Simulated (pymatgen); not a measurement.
# Simulated neutron powder pattern of KCeS₂

KCeS₂ is trigonal, space group R3̄m (No. 166). What is shown is a simulation from the crystal structure: neutrons of 1.622 Å, from 0° to 80°, kinematic theory, the atoms at rest. Lines under 2 % of the strongest are left out.

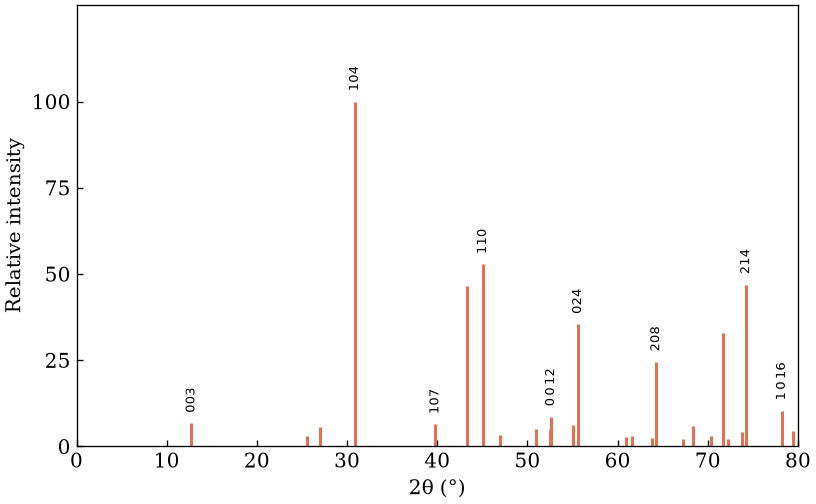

**Which spacing of lattice planes gives the strongest line?** d = λ / (2 sin θ) = 1.6220 / (2 × sin 15.415°) = 3.051 Å; the planes are (104).

**Where would the line at 43.29° stand with neutrons of 1.15 Å?** The spacing stays at 2.199 Å, so sin θ = 1.15 / (2 × 2.199) = 0.2615 and 2θ = 30.3°.

**(110) stands at 45.03° and (0 0 12) at 52.57°. What are a and c of this trigonal cell?** (110) gives a = d√(4(h² + hk + k²)/3) = 2.118 × 2.000 = 4.24 Å; (0 0 12) gives c = 12d = 12 × 1.831 = 21.97 Å.

**How many lines reach a fifth of the strongest?** Seven: at 30.8°, 43.3°, 45.0°, 55.6°, 64.2°, 71.7° and 74.2°.

Cost of the run (pymatgen, neutron powder pattern, KCeS2): 1.5 s of wall time on 1 thread of Arm Neoverse V1, shared host.
